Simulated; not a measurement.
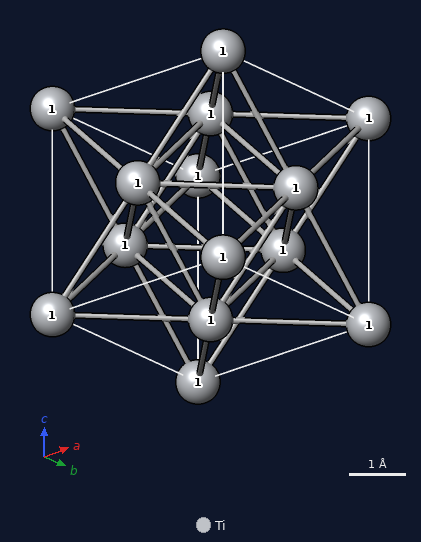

*The structure (ball-and-stick view of the cell 4 times as large as that of the calculation, set on its symmetry axes, seen at an oblique angle; atoms are numbered from 1 in the order of the input).*

Near neighbours in the crystal (not all of them lie inside the picture): Ti has 12 Ti at 2.87 Å.

Single-point calculation, with input and output: Ti

- system: Ti (Fm-3m, 1 atom in the cell)
- method: DFT, PBE, PAW with the program's default frozen-core files, scalar-relativistic, spin-polarised

The structure derives from an entry of the Crystallography Open Database. It belongs to a series of runs on one base structure; here: free moments from the typed start, PAW files. Figures and captions count atoms from 1; the log counts them from 0 in places.

The input:
```yaml
crystal:
  lattice:
    - [0.0, 2.03, 2.03]
    - [2.03, 0.0, 2.03]
    - [2.03, 2.03, 0.0]
  atoms:
    - { symbol: Ti, position: [0.0, 0.0, 0.0], spin: 1.0 }
magnetization:
  spin_polarized: true
kpoints:
  mp_grid: { grid: [14, 14, 14] }
scf:
  occupations: { method: fermi_dirac, width: 0.03 }
  lower_state_search: "off"
hamiltonian:
  xc: pbe
  pseudopotentials: { kind: paw }
output:
  forces: true
  stress: true
  eigenvalues: true
  populations: true
  dos: { projected: true, de: 0.1, e_range: [-8, 5] }
  write_density: true
  write_potential: true
  elf: true
  volumetric_format: npy
```

Launched with:
```bash
dft run input.yaml --threads 1 --pin off --max-ram 3072MiB --backend cpu --events-out ev --progress --plain --runs-dir out
```

What the program printed:
```
Engine: dft, aarch64-unknown-linux-gnu
Pseudopotentials: kind: paw
Pseudopotential: Ti, paw, valence charge 12, recommended cutoff 420 eV (normal), Ti.paw
Functional definition: PBE
  parameter kappa = 0.804
  parameter beta = 0.06672455060314922
  exchange = pbe_x(kappa = kappa, mu = beta*pi^2/3)
  correlation = pbe_c(beta = beta)
Crystal: 1 atoms, lattice volume = 16.731 Å³
Basis set: ecut = 420 eV, 331 PW (Γ), exchange–correlation on 40×40×40 points (8 copies of the dense FFT grid, shifted against one another)
Bands: 11, of which v1, the nominal top of the filled ones, is band 6 counted from 1 (5 counted from 0)
Symmetry: 48 space group operations
Space group: Fm-3m (ITA 225), of the structure as read, at distance tolerance 2.6e-5 Å
Magnetic group: BNS 225.116 (UNI 1618), of the structure as read, at distance tolerance 2.6e-5 Å
k-points: 104 of 2744
Non-local potential: Ti, projectors of the file, l = 0: 3, l = 1: 2, l = 2: 3, l = 3: 1
PAW form: soft (Blöchl's): semilocal exchange-correlation on the pseudo side does not see the compensation charge
PAW one-centre angular grid: Ti, 590 points (default); XC on 64 Gauss nodes
Initial density: superposition of atomic densities (chi_scale 0.1, normalization cell)
Starting moments: Σ|m| = 1 μB on 1 of 1 site
Initial wavefunctions: pseudopotential atomic-orbital guess
Functional: x = pbe(κ = 0.804, μ = 0.2195149727645171), c = pbe(β = 0.06672455060314922)
SCF iter   1: F=—  HF=-2499.631786 eV  |F-HF|=—  |Δ(HF+E_count)|=         —  Δρ=7.19e-2 (↑7.19e-2 ↓2.81e-2)  dr2=4.86e-1  dr2_m=3.50e-1  M=0.455 μB ∫|m|=0.455 μB  β_m=0.30  ethr=3.10e-3  ⟨swp⟩=4.5  Hψ=10938  notcnv=0
preconditioner: auto → none  [metal: Δε(μ)=0.030 eV  Ē_g=6.287 eV  σ=0.030 eV  W_gap=0.24  n_scr=0 (ndim 8)  ℏωp=18.2 eV  f_vac=0.000  D(μ)=1.49/eV (n_scr^D=14)]
SCF iter   2: F=—  HF=-2499.534875 eV  |F-HF|=—  |Δ(HF+E_count)|=   9.69e-2  Δρ=4.01e-2 (↑4.01e-2 ↓2.99e-2)  dr2=4.80e-2  dr2_m=1.79e-1  M=0.436 μB ∫|m|=0.436 μB  β_m=0.30  ethr=3.10e-3  ⟨swp⟩=2.0  Hψ=4881  notcnv=0  defer=100
SCF iter   3: F=—  HF=-2499.552428 eV  |F-HF|=—  |Δ(HF+E_count)|=   1.76e-2  Δρ=2.77e-2 (↑2.56e-2 ↓2.77e-2)  dr2=4.29e-3  dr2_m=1.06e-1  M=0.386 μB ∫|m|=0.386 μB  β_m=0.30  ethr=4.00e-4  ⟨swp⟩=2.6  Hψ=3875  notcnv=0  defer=101
SCF iter   4: F=—  HF=-2499.569763 eV  |F-HF|=—  |Δ(HF+E_count)|=   1.73e-2  Δρ=2.14e-2 (↑2.14e-2 ↓2.04e-2)  dr2=1.90e-4  dr2_m=6.69e-2  M=0.340 μB ∫|m|=0.340 μB  β_m=0.30  ethr=3.58e-5  ⟨swp⟩=2.5  Hψ=4277  notcnv=0  defer=101
SCF iter   5: F=—  HF=-2499.580053 eV  |F-HF|=—  |Δ(HF+E_count)|=   1.03e-2  Δρ=1.66e-2 (↑1.66e-2 ↓1.64e-2)  dr2=1.29e-5  dr2_m=4.17e-2  M=0.306 μB ∫|m|=0.306 μB  β_m=0.30  ethr=1.59e-6  ⟨swp⟩=1.8  Hψ=3387  notcnv=0  defer=101
SCF iter   6: F=—  HF=-2499.586635 eV  |F-HF|=—  |Δ(HF+E_count)|=   6.58e-3  Δρ=1.31e-2 (↑1.30e-2 ↓1.31e-2)  dr2=3.29e-6  dr2_m=2.63e-2  M=0.276 μB ∫|m|=0.276 μB  β_m=0.30  ethr=1.08e-7  ⟨swp⟩=2.2  Hψ=3818  notcnv=0  defer=101
SCF iter   7: F=—  HF=-2499.590901 eV  |F-HF|=—  |Δ(HF+E_count)|=   4.27e-3  Δρ=1.06e-2 (↑1.06e-2 ↓1.04e-2)  dr2=1.28e-5  dr2_m=1.68e-2  M=0.250 μB ∫|m|=0.250 μB  β_m=0.30  ethr=2.74e-8  ⟨swp⟩=2.2  Hψ=3550  notcnv=0  defer=101
Mixer restart at iter 7: flushing history
spin-set hold released at iteration 7 (site moments contracting): the magnetisation degrees of freedom join the quasi-Newton model from the next iteration; the mixer history was flushed
SCF iter   8: F=—  HF=-2499.593732 eV  |F-HF|=—  |Δ(HF+E_count)|=   2.83e-3  Δρ=8.49e-3 (↑8.49e-3 ↓8.38e-3)  dr2=7.11e-6  dr2_m=1.09e-2  M=0.227 μB ∫|m|=0.227 μB  β_m=0.53  ethr=2.74e-8  ⟨swp⟩=2.1  Hψ=3503  notcnv=0  defer=101
SCF iter   9: F=—  HF=-2499.599697 eV  |F-HF|=—  |Δ(HF+E_count)|=   5.96e-3  Δρ=2.34e-3 (↑2.34e-3 ↓2.31e-3)  dr2=9.81e-7  dr2_m=8.28e-4  M=0.133 μB ∫|m|=0.133 μB  β_m=0.82  ethr=2.74e-8  ⟨swp⟩=3.4  Hψ=4418  notcnv=0  defer=101
SCF iter  10: F=—  HF=-2499.600858 eV  |F-HF|=—  |Δ(HF+E_count)|=   1.16e-3  Δρ=9.11e-4 (↑8.27e-4 ↓9.11e-4)  dr2=2.56e-6  dr2_m=1.15e-4  M=0.079 μB ∫|m|=0.079 μB  β_m=0.91  ethr=8.18e-9  ⟨swp⟩=3.1  Hψ=3783  notcnv=0  defer=101
SCF iter  11: F=—  HF=-2499.601365 eV  |F-HF|=—  |Δ(HF+E_count)|=   5.07e-4  Δρ=3.42e-4 (↑3.42e-4 ↓1.64e-4)  dr2=1.73e-5  dr2_m=7.00e-6  M=0.020 μB ∫|m|=0.020 μB  β_m=0.83  ethr=8.18e-9  ⟨swp⟩=3.9  Hψ=4642  notcnv=0  defer=101
SCF iter  12: F=—  HF=-2499.601385 eV  |F-HF|=—  |Δ(HF+E_count)|=   1.97e-5  Δρ=1.78e-4 (↑1.09e-4 ↓1.78e-4)  dr2=4.00e-6  dr2_m=2.20e-6  M=0.011 μB ∫|m|=0.011 μB  β_m=0.74  ethr=8.18e-9  ⟨swp⟩=2.5  Hψ=3616  notcnv=0  defer=101
SCF iter  13: F=—  HF=-2499.601393 eV  |F-HF|=—  |Δ(HF+E_count)|=   8.81e-6  Δρ=5.17e-5 (↑5.17e-5 ↓3.71e-5)  dr2=3.14e-8  dr2_m=2.92e-7  M=0.003 μB ∫|m|=0.003 μB  β_m=0.87  ethr=8.33e-10  ⟨swp⟩=7.5  Hψ=13803  notcnv=0
iter 14 did not close the SCF: its close was put off for a magnetic moment that had not settled (scf_convergence_deferred on its scf_iter line)
SCF iter  14: F=-2499.601395 eV  HF=-2499.601395 eV  |F-HF|=7.07e-9  |Δ(HF+E_count)|=   1.49e-6  Δρ=6.42e-6 (↑6.42e-6 ↓5.33e-6)  dr2=1.08e-9  dr2_m=5.09e-9  M=-0.000 μB ∫|m|=0.000 μB  β_m=0.94  ethr=2.62e-10  ⟨swp⟩=8.9  Hψ=13705  notcnv=0
iter 15 did not close the SCF: its close was put off for a magnetic moment that had not settled (scf_convergence_deferred on its scf_iter line)
SCF iter  15: F=-2499.601395 eV  HF=-2499.601395 eV  |F-HF|=1.86e-10  |Δ(HF+E_count)|=   1.77e-8  Δρ=1.03e-6 (↑1.03e-6 ↓8.35e-7)  dr2=2.02e-11  dr2_m=1.26e-10  M=-0.000 μB ∫|m|=0.000 μB  β_m=0.97  ethr=8.97e-12  ⟨swp⟩=3.7  Hψ=8919  notcnv=0
SCF iter  16: F=-2499.601395 eV  HF=-2499.601395 eV  |F-HF|=3.18e-12  |Δ(HF+E_count)|=  4.11e-10  Δρ=1.20e-7 (↑1.02e-7 ↓1.20e-7)  dr2=9.56e-14  dr2_m=1.86e-12  M=0.000 μB ∫|m|=0.000 μB  ethr=1.00e-12  ⟨swp⟩=3.0  Hψ=8802  notcnv=0
WARN: the starting moments were not kept: the SCF closed with an absolute magnetisation of 9.8e-6 μB, where they sum to 1 μB in size (1 site). That is at most 0.1 of that sum. Measured as dr2_m measures the in/out step, that magnetisation stands 3.0e-11 eV from none, at or under the dr2_threshold of 1.0e-7 eV: it is no larger than a step whose dr2_m would equal this threshold. The system may hold no moment; this SCF shows only that its start led to no more than that. To try another start: raise the starting moments (crystal.atoms[].spin, magnetization.per_species, magnetization.initial_magnetization, or on a non-collinear deck that types none of these the spinor_matrix: blocks that start its atoms; where the total moment is fixed, keep their sum and leave initial_magnetization as it is; typed ones take the place of any that the run laid by itself, positive ones on a crystal's lanthanoids without a Hubbard term where scf.initial_density.shell_occupations: [] is typed) or, if the notice of its spin-set hold's release reads "site moments contracting" or "site moments show no strong build", lengthen the hold (scf.mixing.spin_hold: { on: { confirm: 4 } }). Each may lead to a state that holds a moment. A second SCF, from the converged charge density, with the starting moments and any scf.initial_density.shell_occupations laid on it anew, would have followed, and was not run: the deck does not ask for one (magnetization.retry_lost_moments is false, the default). To let it run, set magnetization.retry_lost_moments: true and run the deck again, where that key's refused combinations let it; where memory then withholds it, that run's warning says so.
SCF 1 converged in 16 iterations: F = -2499.601395 eV  dr2 = 9.56e-14
  greatest PAW one-centre occupation: 0.999 electrons in one spin orbital (limit 2), on the Ti atom at site 0 (counted from 0), in its partial waves of l = 0
```

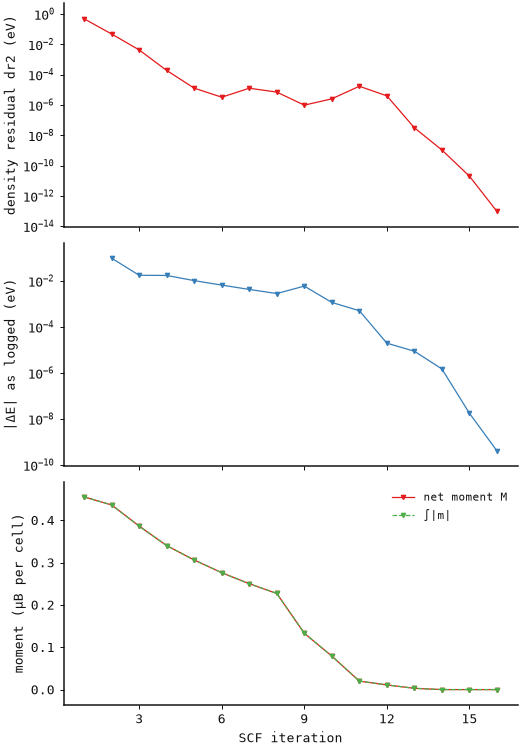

*Convergence of the self-consistent field: density residual dr2, size of the energy change and magnetic moment against the SCF iteration.*

The residual falls unevenly and jumps up by a factor of two or more 3 times on the way down. The net moment goes from 0.5 to 0.0 μB per cell, and ∫|m| falls to zero.

```
SCF converged after 16 iterations
Magnetization: 0.0000 μB (6.0000 up, 6.0000 down)
Absolute magnetization: 0.0000 μB (∫|ρ↑−ρ↓|, with the PAW one-centre terms)
Spin contamination: 0.0000 ħ² per cell (⟨S²⟩ above its minimum at these occupations)
Per-site moments (μB) at R_I (Å): [(7.439259225947382e-6, 1.1842270817921703)]
Free energy (F): -2499.601395 eV
Harris-Foulkes:  -2499.601395 eV  (|F-HF|=3.18e-12)
Internal energy: -2499.595690 eV  (E = F + TS)
E sigma→0 (E₀):  -2499.598542 eV
Entropy (-TS):   -0.005705 eV (-5.705 meV/atom)
Fermi energy:    13.859615 eV
--- Per-component energies (eV) ---
  E_band       = -149.509918
  E_kinetic    = 273.525798
  E_local      = -792.278512  (includes V_loc(G=0)·N_el)
  E_nonlocal   = 8.230509
  E_hartree    = 327.288842
  E_xc         = -97.771751
  E_vxc        = -122.353095  (∫ρ·V_xc dr)
  E_paw        = -1047.785763  (= ΣΔE_a)
  E_vpaw       = -171.212396  (= ΣTr[D̂ρ^β])
  E_aug_tail   = 0.000105  (compensation charges beyond the density's cutoff)
  E_ewald      = -1170.804918
  E_smearing   = -0.005705  (= −TS)
  E_closure    = 0.000000  (closes the sum)
  Σ components = -2499.601395   (vs F -2499.601395, Δ=0.00e0)
--- Forces (eV/Å), atoms counted from 1 ---
  atom   1  Ti    -0.00000000     0.00000000    -0.00000000
  max |Σ_I F_I| component: 4.11e-32 eV/Å
--- Stress (GPa, compression-positive) ---
        4.378065       0.000000       0.000000
       -0.000000       4.378065      -0.000000
        0.000000       0.000000       4.378065
  P = ⅓ Tr σ = 4.3781 GPa (43.781 kbar)
--- Band table (eV; the first three rows and the last of 208) ---
  k-point 0 ↑: bands = ["-42.7367", "-18.5670", "-18.5670", "-18.5670", "7.7125", "14.7645", "14.7645", "14.7645", "16.4875", "16.4875", "29.3183"]
  k-point 1 ↑: bands = ["-42.7297", "-18.6061", "-18.5719", "-18.5719", "7.8829", "14.6574", "14.8266", "14.8266", "16.4470", "16.4470", "29.4645"]
  k-point 2 ↑: bands = ["-42.7099", "-18.7146", "-18.5854", "-18.5854", "8.3737", "14.3838", "14.9695", "14.9695", "16.3787", "16.3787", "29.5557"]
  k-point 103 ↓: bands = ["-42.5460", "-19.1044", "-19.0063", "-18.8432", "12.1810", "13.0983", "13.8870", "16.1851", "17.9100", "21.8431", "23.2928"]
--- Löwdin populations: 1 site ---
  site symbol       q [e]    m [muB]
     0     Ti     11.8672     0.0000
  spilling = 0.011063 (of n_electrons = 12.000000)
```

File populations.tsv:
```
# site	symbol	l	j	q_up	q_dn
# orbitals = lowdin
# n_electrons = 12.000000
# spilling = 0.011063
0	Ti	0_3S	-	0.959954	0.959954
0	Ti	0_4S	-	0.453649	0.453649
0	Ti	1_3P	-	2.993442	2.993442
0	Ti	2_3D	-	1.526578	1.526570
```

File v_z.tsv:
```
# z_ang	v_es[eV]	v_tot_up[eV]	v_tot_dn[eV]
# format = dft-planar-average/11
# xc	pbe
# density_cutoff_ev	1680
# datasets	Ti=:simpson_from_first_knot:soft
# lattice	0.000000000	2.030000000	2.030000000
# lattice	2.030000000	0.000000000	2.030000000
# lattice	2.030000000	2.030000000	0.000000000
# sites	1
# site	22	0.000000000	0.000000000	0.000000000
0.000000	4.952679e-1	-1.277838e1	-1.277837e1
0.143543	7.445900e-1	-1.244299e1	-1.244298e1
0.287085	1.492578e0	-1.142649e1	-1.142648e1
0.430628	2.736024e0	-9.745103e0	-9.745093e0
0.574171	4.442254e0	-7.460815e0	-7.460807e0
0.717713	6.502462e0	-4.718869e0	-4.718862e0
0.861256	8.707102e0	-1.835750e0	-1.835743e0
1.004799	1.076541e1	7.751220e-1	7.751278e-1
1.148341	1.234271e1	2.688717e0	2.688723e0
1.291884	1.321454e1	3.653901e0	3.653908e0
1.435427	1.346547e1	3.895152e0	3.895158e0
1.578969	1.321454e1	3.653901e0	3.653908e0
1.722512	1.234271e1	2.688717e0	2.688723e0
1.866055	1.076541e1	7.751220e-1	7.751278e-1
2.009597	8.707102e0	-1.835750e0	-1.835743e0
2.153140	6.502462e0	-4.718869e0	-4.718862e0
2.296683	4.442254e0	-7.460815e0	-7.460807e0
2.440226	2.736024e0	-9.745103e0	-9.745093e0
2.583768	1.492578e0	-1.142649e1	-1.142648e1
2.727311	7.445900e-1	-1.244299e1	-1.244298e1
```

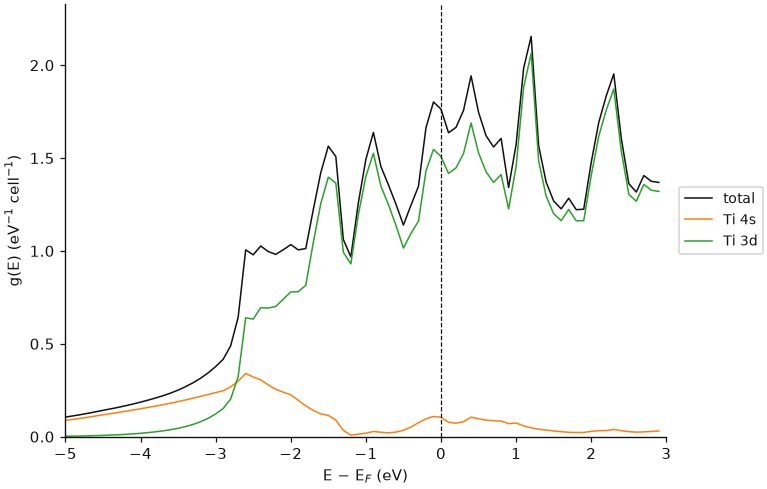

*Density of states (projected on Löwdin-orthogonalised atomic shells), with energies from the Fermi level.*

There are states at the Fermi level: a metal at this level of theory.

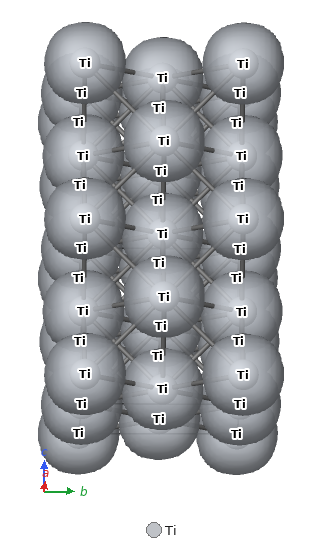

*Isosurface of the valence pseudo-density at 0.3 e/Å³ (grey), seen at an oblique angle. Sticks mark near contacts. The outline is the cell set on symmetry axes.*

At this value the density breaks into separate islands; it holds about 80 % of the electrons treated as valence (semicore included). It is pinched off along the Ti–Ti (2.87 Å) contacts. On the grid the lowest density along these lines, outside the cores, is 0.2 e/Å³ (Ti–Ti, 2.87 Å). Core electrons are frozen (PAW), so the fields are smoothed inside the atomic spheres.

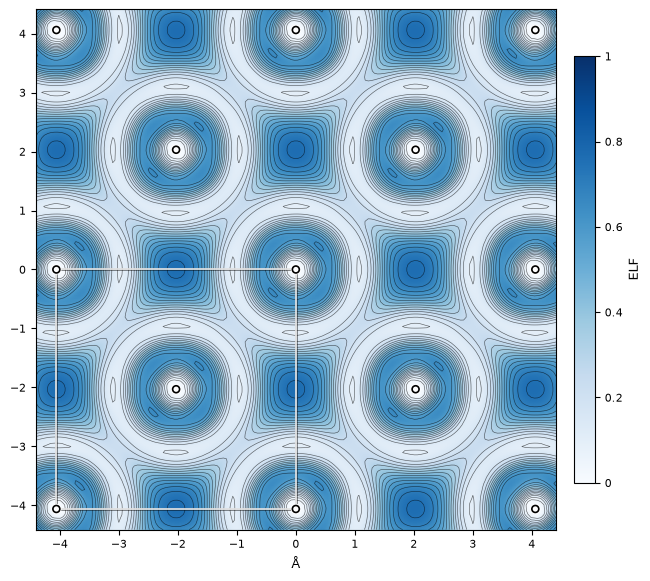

*Electron localisation function on the (010) plane of the conventional cell. Circles mark the nuclei in the plane (Ti).*

Atoms in the plane: Ti. Ti–Ti (2.87 Å): the ELF is about 0.20 at the midpoint; no localised pair between them.The strong features right at Ti lie inside the PAW spheres (semicore, d or f shells) and say nothing about bonding.

Results in brief:

| quantity | value |
| --- | --- |
| outcome | converged |
| space group (tolerance 0.01 Å) | Fm-3m (225) |
| electrons treated | 12 |
| free energy | −2499.6014 eV |
| Fermi energy | 13.860 eV |
| net moment of the cell | 0.00 μB |
| integrated absolute moment | 0.00 μB |
| pressure | 4.38 GPa |
| electronic character | metal |
| largest force (length of the vector) | under 0.001 eV/Å |
| hardware | 1 thread of Arm Neoverse V2, 24 GiB of memory available, shared host |
| wall time | 4.1 s |
| peak memory | 0.28 GiB |

Notes:

Warnings of the run: some starting moments were not kept.
